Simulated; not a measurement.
**C3H5Cl: single points with varied inputs**

Aim: run C3H5Cl under a spread of inputs, and see what each costs and gives.

The runs use an electronic-structure code, Gaussian basis; the settings change from run to run.

**1. The geometry**

An earlier PBE0-D4 in a triple-zeta def2 set relaxation fixed the geometry.

SMILES `C=C(C)Cl`, 9 atoms, charge 0, spin multiplicity 1.

Atoms are counted from 1 here; the program's logs count them from 0.

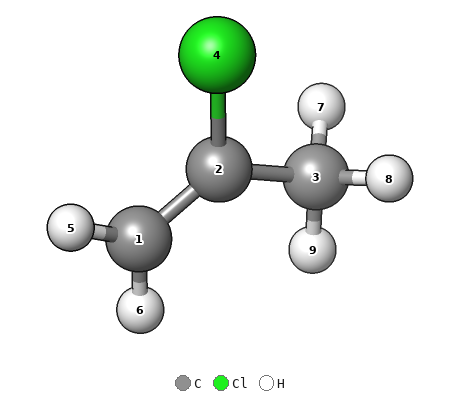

The geometry (carbon grey, chlorine green, hydrogen white); atoms are numbered from 1 in the order of the file.

**2. HSE06/aug-pcseg-2**

This run has atoms shaken by 0.15 Å, D4 dispersion.

in.yaml

```yaml
crystal:
  periodic: [false, false, false]
  atoms:
    - {symbol: C, position_ang: [-0.305054, 1.286260, -0.395923]}
    - {symbol: C, position_ang: [-0.260782, 0.010380, -0.288264]}
    - {symbol: C, position_ang: [0.507469, -0.916030, 1.019026]}
    - {symbol: Cl, position_ang: [-0.723772, -1.194899, -1.490615]}
    - {symbol: H, position_ang: [-0.572227, 1.872412, -1.464486]}
    - {symbol: H, position_ang: [0.163576, 2.194520, 0.167608]}
    - {symbol: H, position_ang: [-0.563575, -1.615859, 0.989482]}
    - {symbol: H, position_ang: [1.130344, -1.521374, 0.263182]}
    - {symbol: H, position_ang: [0.488682, -0.356848, 1.644911]}
basis:
  gaussian: {orbitals: aug-pcseg-2}
hamiltonian: {xc: {name: HSE06}, dispersion: d4}
```

Started as:

```bash
> dft run in.yaml --threads 2 --pin off --events-out ev --progress --plain --max-ram 4352MiB
```

What it wrote:

```text
Functional definition: HSE06
  name "HSE06"
  cite "Heyd, Scuseria & Ernzerhof, J. Chem. Phys. 118, 8207 (2003) doi:10.1063/1.1564060"
  cite "Krukau, Vydrov, Izmaylov & Scuseria, J. Chem. Phys. 125, 224106 (2006) doi:10.1063/1.2404663"
  cite "Heyd & Scuseria, J. Chem. Phys. 120, 7274 (2004) doi:10.1063/1.1668634"
  cite "Ernzerhof & Perdew, J. Chem. Phys. 109, 3313 (1998) doi:10.1063/1.476928"
  cite "Perdew, Burke & Ernzerhof, Phys. Rev. Lett. 77, 3865 (1996) doi:10.1103/PhysRevLett.77.3865"
  parent pbe
  parameter a = 0.25
  parameter omega = 0.11/bohr
  # The whole range is PBE's own exchange, as in plane waves. The composition of these papers is wPBEh.
  exchange = pbe_x - a*pbe_x_sr(omega) + a*exact_x_sr(omega)
  correlation = pbe_c
1258 factors; their error is unknown
164 factors; integrals over basis functions are off by at most 2.5e-6 eV
mean field evaluation 1: about -15691.4667 eV, gradient 6.9e1 eV
mean field evaluation 2: about -15676.2889 eV, gradient 9.6e1 eV
mean field evaluation 4: about -15703.0879 eV, gradient 8.4e0 eV
mean field evaluation 8: about -15703.2451 eV, gradient 2.4e-1 eV
mean field evaluation 16: about -15703.3011 eV, gradient 1.6e-4 eV
mean field -15703.30113025 eV, -577.0856724571 hartree, gradient 3.0e-5 eV, S^2 0.000000; 0 other end points of the search recorded, 0 dependent functions left out
reference -15703.30119453 eV, -577.0856748191 hartree; 20, 20 occupied and 283, 283 virtual orbitals, 1258 factors
Total energy: -15703.43007650 eV, -577.0904111441 hartree
```

Wall time 12 s (2 threads of Arm Neoverse N1, shared host); peak memory 0.66 GiB.

**3. LC-wPBE/x2c-TZVPPall**

This run has finite nuclei, high accuracy.

in.yaml

```yaml
crystal:
  periodic: [false, false, false]
  atoms:
    - {symbol: C, position_ang: [-0.221748, 1.297078, -0.475943]}
    - {symbol: C, position_ang: [-0.180831, -0.024776, -0.429219]}
    - {symbol: C, position_ang: [0.333279, -0.852168, 0.693424]}
    - {symbol: Cl, position_ang: [-0.767903, -0.957003, -1.775297]}
    - {symbol: H, position_ang: [-0.612281, 1.829563, -1.332269]}
    - {symbol: H, position_ang: [0.145188, 1.872909, 0.365224]}
    - {symbol: H, position_ang: [-0.449824, -1.512193, 1.074868]}
    - {symbol: H, position_ang: [1.157498, -1.486487, 0.357710]}
    - {symbol: H, position_ang: [0.684921, -0.213224, 1.504403]}
basis:
  gaussian: {orbitals: x2c-TZVPPall, nuclear_model: gaussian}
hamiltonian: {xc: {name: LC-wPBE}}
accuracy: high
```

Launched as before.

What it wrote, shortened:

```text
Functional definition: LC-wPBE
  name "LC-wPBE"
  cite "Vydrov & Scuseria, J. Chem. Phys. 125, 234109 (2006) doi:10.1063/1.2409292"
  cite "Heyd & Scuseria, J. Chem. Phys. 120, 7274 (2004) doi:10.1063/1.1668634"
  cite "Ernzerhof & Perdew, J. Chem. Phys. 109, 3313 (1998) doi:10.1063/1.476928"
  cite "Perdew, Burke & Ernzerhof, Phys. Rev. Lett. 77, 3865 (1996) doi:10.1103/PhysRevLett.77.3865"
  parent pbe
[...]
3549 factors; integrals over basis functions are off by at most 5.9e-9 eV
634 factors; integrals over basis functions are off by at most 2.3e-9 eV
[...]
mean field -15750.80808999 eV, -578.8315210260 hartree, gradient 3.5e-8 eV, S^2 0.000000; 0 other end points of the search recorded, 0 dependent functions left out
reference -15750.80808999 eV, -578.8315210260 hartree; 20, 20 occupied and 185, 185 virtual orbitals, 3549 factors
Total energy: -15750.80808999 eV, -578.8315210260 hartree
Relativity: scalar
```

Run time: 25 s. Hardware: 2 threads of Arm Neoverse N1, shared host; peak memory 1.2 GiB.

**4. wPBEh/6-31G***

in.yaml: that of step 3 with these lines changed.

```diff
@@ -13,4 +13,4 @@
 basis:
-  gaussian: {orbitals: x2c-TZVPPall, nuclear_model: gaussian}
-hamiltonian: {xc: {name: LC-wPBE}}
-accuracy: high
+  gaussian: {orbitals: "6-31G*"}
+hamiltonian: {xc: {name: wPBEh}}
+output: {forces: true}
```

Launched as before.

What it wrote, shortened:

```text
Functional definition: wPBEh
  name "wPBEh"
  cite "Heyd, Scuseria & Ernzerhof, J. Chem. Phys. 118, 8207 (2003) doi:10.1063/1.1564060"
  cite "Krukau, Vydrov, Izmaylov & Scuseria, J. Chem. Phys. 125, 224106 (2006) doi:10.1063/1.2404663"
  cite "Heyd & Scuseria, J. Chem. Phys. 120, 7274 (2004) doi:10.1063/1.1668634"
  cite "Ernzerhof & Perdew, J. Chem. Phys. 109, 3313 (1998) doi:10.1063/1.476928"
  cite "Perdew, Burke & Ernzerhof, Phys. Rev. Lett. 77, 3865 (1996) doi:10.1103/PhysRevLett.77.3865"
  parent pbe
[...]
759 factors; integrals over basis functions are off by at most 1.5e-3 eV
97 factors; integrals over basis functions are off by at most 2.4e-7 eV
[...]
mean field -15706.98113013 eV, -577.2209099580 hartree, gradient 1.8e-5 eV, S^2 0.000000; 0 other end points of the search recorded, 0 dependent functions left out
[...]
reference -15706.98115179 eV, -577.2209107540 hartree; 20, 20 occupied and 54, 54 virtual orbitals, 759 factors
Total energy: -15706.98115179 eV, -577.2209107540 hartree
Atom 0 at    -0.221748     1.297078    -0.475943 Å, force    -0.006691     0.264099    -0.005493 eV/Å
Atom 1 at    -0.180831    -0.024776    -0.429219 Å, force     0.047938    -0.104869     0.103507 eV/Å
Atom 2 at     0.333279    -0.852168     0.693424 Å, force     0.014128    -0.046448     0.030100 eV/Å
Atom 3 at    -0.767903    -0.957003    -1.775297 Å, force    -0.114821    -0.181950    -0.263647 eV/Å
Atom 4 at    -0.612281     1.829563    -1.332269 Å, force    -0.027259     0.079711    -0.058231 eV/Å
Atom 5 at     0.145188     1.872909     0.365224 Å, force     0.022996     0.068979     0.053722 eV/Å
Atom 6 at    -0.449824    -1.512193     1.074868 Å, force    -0.056520    -0.061959     0.060958 eV/Å
Atom 7 at     1.157498    -1.486487     0.357710 Å, force     0.084522    -0.059886    -0.002169 eV/Å
Atom 8 at     0.684921    -0.213224     1.504403 Å, force     0.035707     0.042323     0.081254 eV/Å
Dipole moment:     0.135321     0.121456     0.307014 e Å
```

Run time: 2.8 s. Hardware: 2 threads of Arm Neoverse N1, shared host.

Largest force 0.340 eV/Å, dipole 1.71 D.

**5. PBE-QIDH/def2-TZVPP**

Options: density fitting with cc-pVTZ-jkfit.

in.yaml: that of step 4 with these lines changed.

```diff
@@ -13,4 +13,3 @@
 basis:
-  gaussian: {orbitals: "6-31G*"}
-hamiltonian: {xc: {name: wPBEh}}
-output: {forces: true}
+  gaussian: {orbitals: def2-TZVPP, fitting: {mean_field: cc-pVTZ-jkfit}}
+hamiltonian: {xc: {name: PBE-QIDH}}
```

Same command.

What it wrote, shortened:

```text
Functional definition: PBE-QIDH
  name "PBE-QIDH"
  cite "Brémond, Sancho-García, Pérez-Jiménez & Adamo, J. Chem. Phys. 141, 031101 (2014) doi:10.1063/1.4890314"
  cite "Perdew, Burke & Ernzerhof, Phys. Rev. Lett. 77, 3865 (1996) doi:10.1103/PhysRevLett.77.3865"
[...]
508 factors; integrals over basis functions are off by at most 1.4e0 eV
[...]
mean field -15698.44910651 eV, -576.9073638733 hartree, gradient 2.8e-6 eV, S^2 0.000000; 0 other end points of the search recorded, 0 dependent functions left out
8 core orbitals not correlated: weight in the atoms' cores, before any rotation towards them, 1.000 or more for the frozen orbitals, at most 0.000 for the correlated occupied ones
reference -15698.44911775 eV, -576.9073642862 hartree; 12, 12 occupied and 185, 185 virtual orbitals, 508 factors
second order -21.22874618 eV of doubles, -0.00000000 eV of singles
Total energy: -15705.52536647 eV, -577.1674116305 hartree
```

It took 6 s on 2 threads of Arm Neoverse N1, shared host; peak memory 0.26 GiB.

**6. RPA/pcseg-2**

This run has charge -1, multiplicity 2, a point charge of 0.50 e beside it, correlated electrons set to all.

in.yaml: that of step 5 with these lines changed.

```diff
@@ -13,3 +13,6 @@
 basis:
-  gaussian: {orbitals: def2-TZVPP, fitting: {mean_field: cc-pVTZ-jkfit}}
-hamiltonian: {xc: {name: PBE-QIDH}}
+  gaussian: {orbitals: pcseg-2, point_charges: [{charge: 0.50, position_ang: [5.805, 0.030, 0.150]}]}
+total_charge: -1
+magnetization: {spin_polarized: true, initial_magnetization: 1}
+hamiltonian: {xc: {name: HSE06}}
+correlation: {method: rpa, electrons: all}
```

Launched as before.

What it wrote, shortened:

```text
Functional definition: HSE06
  name "HSE06"
  cite "Heyd, Scuseria & Ernzerhof, J. Chem. Phys. 118, 8207 (2003) doi:10.1063/1.1564060"
  cite "Krukau, Vydrov, Izmaylov & Scuseria, J. Chem. Phys. 125, 224106 (2006) doi:10.1063/1.2404663"
  cite "Heyd & Scuseria, J. Chem. Phys. 120, 7274 (2004) doi:10.1063/1.1668634"
  cite "Ernzerhof & Perdew, J. Chem. Phys. 109, 3313 (1998) doi:10.1063/1.476928"
  cite "Perdew, Burke & Ernzerhof, Phys. Rev. Lett. 77, 3865 (1996) doi:10.1103/PhysRevLett.77.3865"
  parent pbe
[...]
  # The whole range is PBE's own exchange, as in plane waves. The composition of these papers is wPBEh.
[...]
1148 factors; integrals over basis functions are off by at most 7.4e-4 eV
80 factors; integrals over basis functions are off by at most 5.4e-7 eV
[...]
a density is far from that of the atoms, so the factors are made again for it
1185 factors; integrals over basis functions are off by at most 7.3e-4 eV
80 factors; integrals over basis functions are off by at most 5.4e-7 eV
[...]
mean field -15707.61835184 eV, -577.2443274240 hartree, gradient 3.1e-6 eV, S^2 0.751908; 12 other end points of the search recorded, 0 dependent functions left out
reference -15672.96439700 eV, -575.9708180731 hartree; 21, 20 occupied and 173, 174 virtual orbitals, 1185 factors
Total energy: -15705.06600393 eV, -577.1505303683 hartree
```

Run time: 2.2 min. Hardware: 2 threads of Arm Neoverse N1, shared host; peak memory 0.71 GiB.

⟨S²⟩ 0.752.

**7. revPBE0/aug-cc-pVTZ**

Options: a grid of angular degree 11.

in.yaml: that of step 6 with these lines changed.

```diff
@@ -13,6 +13,4 @@
 basis:
-  gaussian: {orbitals: pcseg-2, point_charges: [{charge: 0.50, position_ang: [5.805, 0.030, 0.150]}]}
-total_charge: -1
-magnetization: {spin_polarized: true, initial_magnetization: 1}
-hamiltonian: {xc: {name: HSE06}}
-correlation: {method: rpa, electrons: all}
+  gaussian: {orbitals: aug-cc-pVTZ, final_grid: {core_spheres: 5, valence_spheres: 4, degree: 11}}
+hamiltonian: {xc: {name: revPBE0}}
+output: {forces: true}
```

Launched as before.

What it wrote, shortened:

```text
Functional definition: revPBE0
  name "revPBE0"
  cite "Zhang & Yang, Phys. Rev. Lett. 80, 890 (1998) doi:10.1103/PhysRevLett.80.890"
  cite "Adamo & Barone, J. Chem. Phys. 110, 6158 (1999) doi:10.1063/1.478522"
  cite "Perdew, Burke & Ernzerhof, Phys. Rev. Lett. 77, 3865 (1996) doi:10.1103/PhysRevLett.77.3865"
[...]
1287 factors; their error is unknown
[...]
mean field -15713.21060834 eV, -577.4498390600 hartree, gradient 3.2e-5 eV, S^2 0.000000; 0 other end points of the search recorded, 0 dependent functions left out
[...]
reference -15713.21066510 eV, -577.4498411456 hartree; 20, 20 occupied and 283, 283 virtual orbitals, 1287 factors
Total energy: -15713.21066510 eV, -577.4498411456 hartree
Atom 0 at    -0.221748     1.297078    -0.475943 Å, force    -0.007387     0.305829    -0.005514 eV/Å
Atom 1 at    -0.180831    -0.024776    -0.429219 Å, force     0.041294    -0.046190     0.090554 eV/Å
Atom 2 at     0.333279    -0.852168     0.693424 Å, force    -0.018787    -0.002250    -0.045281 eV/Å
Atom 3 at    -0.767903    -0.957003    -1.775297 Å, force    -0.078098    -0.140713    -0.180168 eV/Å
Atom 4 at    -0.612281     1.829563    -1.332269 Å, force    -0.010658     0.042430    -0.022183 eV/Å
Atom 5 at     0.145188     1.872909     0.365224 Å, force     0.005306    -0.075886     0.009323 eV/Å
Atom 6 at    -0.449824    -1.512193     1.074868 Å, force     0.004042    -0.029595     0.085421 eV/Å
Atom 7 at     1.157498    -1.486487     0.357710 Å, force     0.060559    -0.029140     0.059409 eV/Å
Atom 8 at     0.684921    -0.213224     1.504403 Å, force     0.003728    -0.024485     0.008440 eV/Å
Dipole moment:     0.132653     0.108169     0.300603 e Å
```

Wall time 13 s (2 threads of Arm Neoverse N1, shared host); peak memory 0.94 GiB.

Largest force 0.306 eV/Å, dipole 1.66 D.

(Continued in part 2 of 2.)
